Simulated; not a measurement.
## Field-gradient calculation of MoS2 (part 1 of 2)

System: MoS2 (P6₃/mmc, 6 atoms in the cell).
Method: DFT, PBE, plane-wave PAW, default files, scalar-relativistic, spin-polarised.

The structure derives from an entry of the Crystallography Open Database. Figures and captions count atoms from 1; the log counts them from 0 in places.

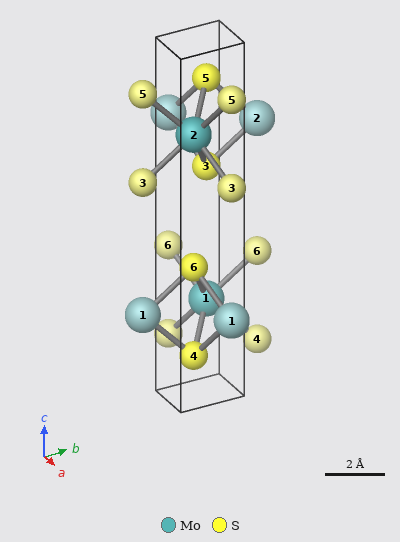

*The input geometry (ball-and-stick view of the cell of the calculation, seen slightly off an axis; neighbours outside the cell are drawn fainter; atoms are numbered from 1 in the order of the input).*

Summary

- outcome: converged
- space group (tolerance 0.01 Å): P6₃/mmc (194)
- electrons treated: 52
- free energy: −13525.5280 eV
- Fermi energy: 11.298 eV
- gap on the k-point mesh: 1.00 eV
- net moment of the cell: 0.00 μB
- integrated absolute moment: 0.00 μB
- pressure: 4.41 GPa
- field gradient V_zz (10²¹ V/m²): Mo −7.33, Mo −7.33, S −5.30, S −5.30, S −5.30, S −5.30
- largest force (length of the vector): 0.132 eV/Å
- hardware: 1 thread of Arm Neoverse N1, 54 GiB of memory available, shared host
- wall time: 54 s
- peak memory: 0.54 GiB

The program warns: the field gradients leave out spin–orbit coupling; some starting moments were not kept.

Input file
```yaml
crystal:
  lattice:
    - [3.14, 0.0, 0.0]
    - [-1.57, 2.7193197679, 0.0]
    - [0.0, 0.0, 12.53]
  atoms:
    - { symbol: Mo, position: [0.3333333333, 0.6666666667, 0.25], spin: 2.0 }
    - { symbol: Mo, position: [0.6666666667, 0.3333333333, 0.75], spin: 2.0 }
    - { symbol: S, position: [0.3333333333, 0.6666666667, 0.625] }
    - { symbol: S, position: [0.6666666667, 0.3333333333, 0.125] }
    - { symbol: S, position: [0.3333333333, 0.6666666667, 0.875] }
    - { symbol: S, position: [0.6666666667, 0.3333333333, 0.375] }
magnetization:
  spin_polarized: true
kpoints:
  mp_grid: { grid: [12, 12, 3] }
scf:
  occupations: { method: fermi_dirac, width: 0.01 }
hamiltonian:
  xc: pbe
  pseudopotentials: { kind: paw }
output:
  forces: true
  stress: true
  populations: true
  efg:
    quadrupole_moments_barn: { Mo: -0.022, S: -0.0694 }
    contact_densities: true
  write_density: true
  write_potential: true
  elf: true
  volumetric_format: npy
```

Command:
```bash
dft run input.yaml --threads 1 --pin off --max-ram 3072MiB --backend cpu --events-out ev --progress --plain --runs-dir out
```

The program's output
```
Mo: output.efg is read without spin–orbit coupling, which moves field gradients at and beside such atoms by some per cent and up to a factor of two; PAW files take it under magnetization.noncollinear and magnetization.spin_orbit
Engine: dft, aarch64-unknown-linux-gnu
Pseudopotentials: kind: paw
Pseudopotential: Mo, paw, valence charge 14, recommended cutoff 420 eV (normal), Mo.paw
Pseudopotential: S, paw, valence charge 6, recommended cutoff 420 eV (normal), S.paw
Functional definition: PBE
  parameter kappa = 0.804
  parameter beta = 0.06672455060314922
  exchange = pbe_x(kappa = kappa, mu = beta*pi^2/3)
  correlation = pbe_c(beta = beta)
Crystal: 6 atoms, lattice volume = 106.989 Å³
Basis set: ecut = 420 eV, 2057 PW (Γ), exchange–correlation on 48×48×180 points (8 copies of the dense FFT grid, shifted against one another)
Bands: 34, of which v1, the nominal top of the filled ones, is band 26 counted from 1 (25 counted from 0)
Symmetry: 24 space group operations
Space group: P63/mmc (ITA 194), of the structure as read, at distance tolerance 4.7e-5 Å
Magnetic group: BNS 194.263 (UNI 1493), of the structure as read, at distance tolerance 4.7e-5 Å
k-points: 38 of 432
Non-local potential: Mo, projectors of the file, l = 0: 3, l = 1: 2, l = 2: 2, l = 3: 1
Non-local potential: S, projectors of the file, l = 0: 2, l = 1: 2, l = 2: 2
PAW form: soft (Blöchl's): semilocal exchange-correlation on the pseudo side does not see the compensation charge
PAW one-centre angular grid: Mo, 590 points (default); XC on 64 Gauss nodes
PAW one-centre angular grid: S, 110 points (default); XC on 64 Gauss nodes
Initial density: superposition of atomic densities (chi_scale 0.1, normalization cell)
Starting moments: Σ|m| = 4 μB on 2 of 6 sites
Initial wavefunctions: pseudopotential atomic-orbital guess
Functional: x = pbe(κ = 0.804, μ = 0.2195149727645171), c = pbe(β = 0.06672455060314922)
SCF iter   1: F=—  HF=-13528.702625 eV  |F-HF|=—  |Δ(HF+E_count)|=         —  Δρ=7.06e-2 (↑7.06e-2 ↓3.22e-2)  dr2=8.10e0  dr2_m=1.56e0  M=0.000 μB ∫|m|=0.451 μB  β_m=0.30  ethr=3.10e-3  ⟨swp⟩=7.4  Hψ=11825  notcnv=0
Mixer restart at iter 1: flushing history
preconditioner: auto → Resta (q_TF=auto, 2.419 Å⁻¹)  ε∞=7.1  [insulator: Δε(μ)=0.706 eV  Ē_g=8.756 eV  σ=0.010 eV  W_gap=1.00  n_scr=26 (ndim 8)  ℏωp=21.5 eV  f_vac=0.003  D(μ)=0.00/eV (n_scr^D=0)  ε∞_Penn≈7.1]
spin=Collinear: Resta preconditioning applied to the charge; magnetization (m = ρ↑ − ρ↓) channel mixes plain (no charge-response kernel on spin).
SCF iter   2: F=—  HF=-13526.704079 eV  |F-HF|=—  |Δ(HF+E_count)|=    2.00e0  Δρ=4.55e-2 (↑4.55e-2 ↓2.38e-2)  dr2=2.60e0  dr2_m=7.85e-1  M=0.000 μB ∫|m|=0.356 μB  β_m=0.53  ethr=3.10e-3  ⟨swp⟩=3.3  Hψ=5424  notcnv=0  defer=169
SCF iter   3: F=—  HF=-13525.504091 eV  |F-HF|=—  |Δ(HF+E_count)|=    1.20e0  Δρ=9.80e-3 (↑7.38e-3 ↓9.80e-3)  dr2=2.27e-1  dr2_m=4.19e-2  M=0.000 μB ∫|m|=0.150 μB  β_m=0.76  ethr=3.10e-3  ⟨swp⟩=2.5  Hψ=4829  notcnv=0  defer=169
SCF iter   4: F=—  HF=-13525.526031 eV  |F-HF|=—  |Δ(HF+E_count)|=   2.19e-2  Δρ=2.13e-3 (↑2.13e-3 ↓1.33e-3)  dr2=1.61e-2  dr2_m=3.94e-4  M=0.000 μB ∫|m|=0.030 μB  β_m=0.88  ethr=4.36e-4  ⟨swp⟩=3.0  Hψ=4700  notcnv=0  defer=180
SCF iter   5: F=—  HF=-13525.527461 eV  |F-HF|=—  |Δ(HF+E_count)|=   1.43e-3  Δρ=3.65e-4 (↑3.60e-4 ↓3.65e-4)  dr2=1.04e-3  dr2_m=7.58e-6  M=0.000 μB ∫|m|=0.006 μB  β_m=0.94  ethr=3.10e-5  ⟨swp⟩=2.4  Hψ=4846  notcnv=0  defer=180
SCF iter   6: F=—  HF=-13525.527922 eV  |F-HF|=—  |Δ(HF+E_count)|=   4.61e-4  Δρ=1.07e-4 (↑1.02e-4 ↓1.07e-4)  dr2=7.35e-5  dr2_m=9.69e-8  M=0.000 μB ∫|m|=0.000 μB  β_m=0.97  ethr=2.00e-6  ⟨swp⟩=2.0  Hψ=4067  notcnv=0  defer=180
SCF iter   7: F=—  HF=-13525.528039 eV  |F-HF|=—  |Δ(HF+E_count)|=   1.18e-4  Δρ=3.64e-5 (↑3.64e-5 ↓2.57e-5)  dr2=8.12e-6  dr2_m=7.10e-8  M=0.000 μB ∫|m|=0.000 μB  β_m=0.99  ethr=1.41e-7  ⟨swp⟩=2.0  Hψ=4040  notcnv=0  defer=180
SCF iter   8: F=—  HF=-13525.528049 eV  |F-HF|=—  |Δ(HF+E_count)|=   9.92e-6  Δρ=5.84e-6 (↑5.84e-6 ↓5.25e-6)  dr2=8.50e-8  dr2_m=9.70e-9  M=0.000 μB ∫|m|=0.000 μB  β_m=0.99  ethr=1.56e-8  ⟨swp⟩=2.0  Hψ=3834  notcnv=0  defer=180
SCF iter   9: F=—  HF=-13525.528050 eV  |F-HF|=—  |Δ(HF+E_count)|=   3.59e-7  Δρ=1.95e-6 (↑1.59e-6 ↓1.95e-6)  dr2=2.88e-8  dr2_m=8.26e-11  M=0.000 μB ∫|m|=0.000 μB  β_m=1.00  ethr=1.63e-10  ⟨swp⟩=2.4  Hψ=4297  notcnv=0  defer=180
SCF iter  10: F=-13525.528050 eV  HF=-13525.528050 eV  |F-HF|=5.52e-9  |Δ(HF+E_count)|=   1.40e-8  Δρ=8.47e-7 (↑6.39e-7 ↓8.47e-7)  dr2=6.15e-9  dr2_m=1.20e-11  M=0.000 μB ∫|m|=0.000 μB  ethr=5.54e-11  ⟨swp⟩=12.2  Hψ=16655  notcnv=0
SCF 1 converged in 10 iterations: F = -13525.528050 eV  dr2 = 6.15e-9
  greatest PAW one-centre occupation: 0.998 electrons in one spin orbital (limit 2), on the Mo atom at site 1 (counted from 0), in its partial waves of l = 0
```

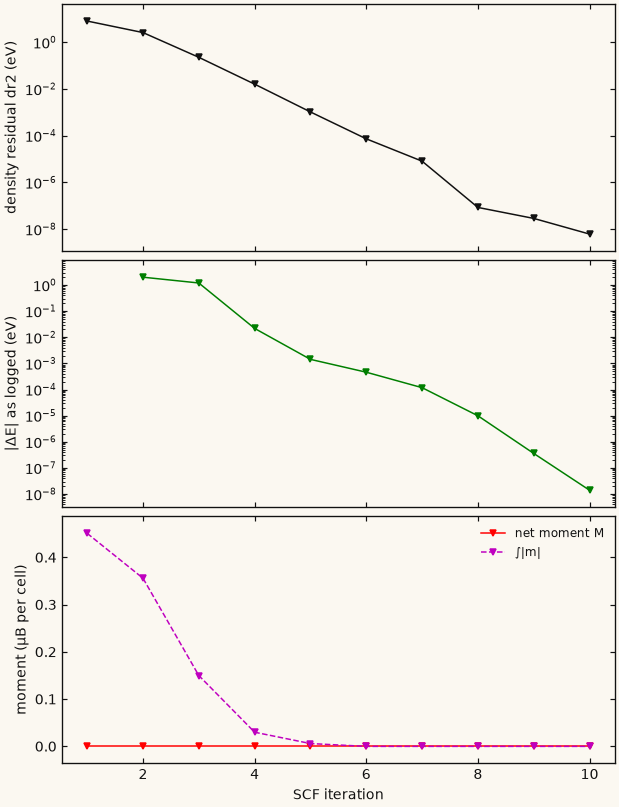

*Convergence of the self-consistent field: density residual dr2, size of the energy change and magnetic moment against the SCF iteration.*

The residual falls at every step. The net moment stays at 0.0 μB per cell, and ∫|m| falls to zero.

```
WARN: the starting moments were not kept: the SCF closed with an absolute magnetisation of 7.2e-6 μB, where they sum to 4 μB in size (2 sites). That is at most 0.1 of that sum. Measured as dr2_m measures the in/out step, that magnetisation stands 3.2e-12 eV from none, at or under the dr2_threshold of 1.0e-7 eV: it is no larger than a step whose dr2_m would equal this threshold. The system may hold no moment; this SCF shows only that its start led to no more than that. To try another start: raise the starting moments (crystal.atoms[].spin, magnetization.per_species, magnetization.initial_magnetization, or on a non-collinear deck that types none of these the spinor_matrix: blocks that start its atoms; where the total moment is fixed, keep their sum and leave initial_magnetization as it is; typed ones take the place of any that the run laid by itself, positive ones on a crystal's lanthanoids without a Hubbard term where scf.initial_density.shell_occupations: [] is typed) or, if the notice of its spin-set hold's release reads "site moments contracting" or "site moments show no strong build", lengthen the hold (scf.mixing.spin_hold: { on: { confirm: 4 } }). Each may lead to a state that holds a moment. A second SCF, from the converged charge density, with the starting moments and any scf.initial_density.shell_occupations laid on it anew, would have followed, and was not run: the deck does not ask for one (magnetization.retry_lost_moments is false, the default). To let it run, set magnetization.retry_lost_moments: true and run the deck again, where that key's refused combinations let it; where memory then withholds it, that run's warning says so.
SCF converged after 10 iterations
Magnetization: 0.0000 μB (26.0000 up, 26.0000 down)
Absolute magnetization: 0.0000 μB (∫|ρ↑−ρ↓|, with the PAW one-centre terms)
Spin contamination: 0.0000 ħ² per cell (⟨S²⟩ above its minimum at these occupations)
Per-site moments (μB) at R_I (Å): [(1.3841338227537391e-6, 0.9882515525446866), (1.3841338227430216e-6, 0.9882515525446866), (-7.147664086085471e-7, 0.9882515525446866), (-7.147664086062241e-7, 0.9882515525446867), (-7.147664086317914e-7, 0.9882515525446867), (-7.147664086073089e-7, 0.9882515525446866)]
Free energy (F): -13525.528050 eV
Harris-Foulkes:  -13525.528050 eV  (|F-HF|=5.52e-9)
Internal energy: -13525.528050 eV  (E = F + TS)
E sigma→0 (E₀):  -13525.528050 eV
Fermi energy:    11.298245 eV
--- Per-component energies (eV) ---
  E_band       = -312.603976
  E_kinetic    = 1314.886853
  E_local      = -4065.636770  (includes V_loc(G=0)·N_el)
  E_nonlocal   = 398.523315
  E_hartree    = 1579.029168
  E_xc         = -758.134044
  E_vxc        = -811.534650  (∫ρ·V_xc dr)
  E_paw        = -8803.232583  (= ΣΔE_a)
  E_vpaw       = -306.896220  (= ΣTr[D̂ρ^β])
  E_aug_tail   = 0.000070  (compensation charges beyond the density's cutoff)
  E_ewald      = -3190.964058
  E_smearing   = -0.000000  (= −TS)
  E_closure    = 0.000000  (closes the sum)
  Σ components = -13525.528050   (vs F -13525.528050, Δ=0.00e0)
--- Forces (eV/Å), atoms counted from 1 ---
  atom   1  Mo     0.00000000     0.00000000     0.00000000
  atom   2  Mo    -0.00000000     0.00000000     0.00000000
  atom   3  S     -0.00000000     0.00000000    -0.13222841
  atom   4  S      0.00000000    -0.00000000    -0.13222841
  atom   5  S      0.00000000     0.00000000     0.13222841
  atom   6  S     -0.00000000    -0.00000000     0.13222841
  max |Σ_I F_I| component: 4.63e-18 eV/Å
--- Stress (GPa, compression-positive) ---
        4.895741       0.000000       0.000000
       -0.000000       4.895741       0.000000
        0.000000       0.000000       3.445803
  P = ⅓ Tr σ = 4.4124 GPa (44.124 kbar)
--- PAW observables at the nuclei: V_zz in 10²¹ V/m², potentials from the cell's mean, atoms counted from 1 ---
  atom   1  Mo V_zz =    -7.331002   η = 0.0000   by run symmetry: allowed   C_q = +3.8998 MHz
            electrostatic potential = -6351.201007 V   contact ρ = 595255.303998 e/Å³   contact ρ_s (e/Å³): all electrons -0.000002, valence +0.000000
  atom   2  Mo V_zz =    -7.331002   η = 0.0000   by run symmetry: allowed   C_q = +3.8998 MHz
            electrostatic potential = -6351.201007 V   contact ρ = 595255.303998 e/Å³   contact ρ_s (e/Å³): all electrons -0.000002, valence +0.000000
  atom   3  S  V_zz =    -5.299211   η = 0.0000   by run symmetry: allowed   C_q = +8.8925 MHz
            electrostatic potential = -1636.707252 V   contact ρ = 19771.334651 e/Å³   contact ρ_s (e/Å³): all electrons -0.000001, valence -0.000002
  atom   4  S  V_zz =    -5.299211   η = 0.0000   by run symmetry: allowed   C_q = +8.8925 MHz
            electrostatic potential = -1636.707252 V   contact ρ = 19771.334651 e/Å³   contact ρ_s (e/Å³): all electrons -0.000001, valence -0.000002
  atom   5  S  V_zz =    -5.299211   η = 0.0000   by run symmetry: allowed   C_q = +8.8925 MHz
            electrostatic potential = -1636.707252 V   contact ρ = 19771.334651 e/Å³   contact ρ_s (e/Å³): all electrons -0.000001, valence -0.000002
  atom   6  S  V_zz =    -5.299211   η = 0.0000   by run symmetry: allowed   C_q = +8.8925 MHz
            electrostatic potential = -1636.707252 V   contact ρ = 19771.334651 e/Å³   contact ρ_s (e/Å³): all electrons -0.000001, valence -0.000002
--- Band table (eV; the first three rows and the last of 76) ---
  k-point 0 ↑: bands = ["-50.5746", "-50.5746", "-24.7436", "-24.7435", "-24.4863", "-24.4863", "-24.4863", "-24.4863", "-4.1176", "-3.8960", "-2.8739", "-2.5060", "4.0254", "4.9256", "7.4198", "7.6513", "7.6513", "7.6609", "7.6609", "8.7776", "8.7776", "8.8125", "8.8125", "9.5175", "9.6866", "10.8086", "13.0953", "13.0953", "13.1179", "13.1179", "13.2748", "13.2748", "13.4113", "13.4113"]
  k-point 1 ↑: bands = ["-50.5746", "-50.5746", "-24.7436", "-24.7435", "-24.4863", "-24.4863", "-24.4863", "-24.4863", "-4.0715", "-3.9629", "-2.7719", "-2.5902", "4.2091", "4.6446", "7.6536", "7.6536", "7.6584", "7.6584", "7.8461", "8.7149", "8.7864", "8.7864", "8.8038", "8.8038", "10.2879", "10.6833", "13.0973", "13.0973", "13.1073", "13.1073", "13.3137", "13.3137", "13.3806", "13.3806"]
  k-point 2 ↑: bands = ["-50.5716", "-50.5716", "-24.7377", "-24.7376", "-24.5158", "-24.5158", "-24.4930", "-24.4930", "-4.0085", "-3.7881", "-2.8229", "-2.4660", "4.1498", "5.0473", "7.2092", "7.4094", "7.4254", "7.7622", "7.7761", "8.3215", "8.6036", "8.6424", "8.8849", "9.7000", "9.7359", "10.6337", "12.9682", "13.0041", "13.0481", "13.1435", "13.1438", "13.2656", "13.2992", "13.3184"]
  k-point 37 ↓: bands = ["-50.5241", "-50.5241", "-24.8072", "-24.8072", "-24.7590", "-24.7590", "-24.6451", "-24.6451", "-1.7109", "-1.7109", "-1.6995", "-1.6995", "4.6454", "4.7111", "5.4965", "5.4965", "6.0131", "6.1214", "6.5449", "6.5449", "7.3297", "7.3297", "8.0282", "8.0282", "10.1928", "10.2642", "12.0617", "12.0617", "12.9966", "13.4438", "13.8632", "13.8632", "15.2481", "15.2481"]
--- Löwdin populations: 6 sites ---
  site symbol       q [e]    m [muB]
     0     Mo     13.6931     0.0000
     1     Mo     13.6931     0.0000
     2      S      6.0527    -0.0000
     3      S      6.0527    -0.0000
     4      S      6.0527    -0.0000
     5      S      6.0527    -0.0000
  spilling = 0.007749 (of n_electrons = 52.000000)
```

File populations.tsv
```
# site	symbol	l	j	q_up	q_dn
# orbitals = lowdin
# n_electrons = 52.000000
# spilling = 0.007749
0	Mo	0_4S	-	0.982565	0.982565
0	Mo	0_5S	-	0.260252	0.260252
0	Mo	1_4P	-	2.996951	2.996951
0	Mo	2_4D	-	2.606787	2.606785
1	Mo	0_4S	-	0.982565	0.982565
1	Mo	0_5S	-	0.260252	0.260252
1	Mo	1_4P	-	2.996951	2.996951
1	Mo	2_4D	-	2.606787	2.606785
2	S	0_3S	-	0.882961	0.882961
2	S	1_3P	-	2.143391	2.143392
3	S	0_3S	-	0.882961	0.882961
3	S	1_3P	-	2.143391	2.143392
4	S	0_3S	-	0.882961	0.882961
4	S	1_3P	-	2.143391	2.143392
5	S	0_3S	-	0.882961	0.882961
5	S	1_3P	-	2.143391	2.143392
```
